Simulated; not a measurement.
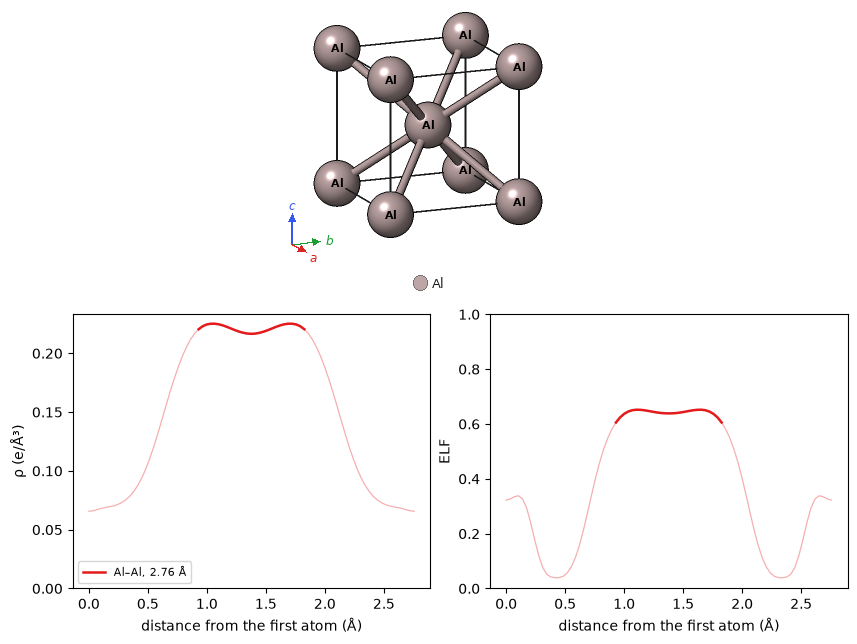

*Al. Valence charge density (pseudo) and ELF along straight lines between neighbouring atoms. Thin, pale parts lie inside the atomic spheres. The structure is drawn too.*

Space group Im-3m; a structure from a database of computed crystals, not necessarily the ambient phase; computed pressure about 4 GPa in this cell.

These are results of Kohn-Sham DFT of a periodic cell, PBE, built-in PAW, not measurements.

The density is the valence pseudo-density of a PAW calculation; it isn't the true density close to the nuclei.

```
Al
1.0
     3.18244    0.00000    0.00000
     0.00000    3.18244    0.00000
     0.00000    0.00000    3.18244
Al
2
Direct
  0.00000 0.00000 0.00000
  0.50000 0.50000 0.50000
```

**What can be read from the curves?**

Al–Al (2.76 Å): the density is about 0.22 e/Å³ at the midpoint; the ELF peaks at about 0.65 between the atoms.

Cost: the PBE single point behind this took 0.48 s of wall time on 2 threads of Arm Neoverse V2, with a peak memory of 0.24 GiB. The host was shared, and the program was a development build.
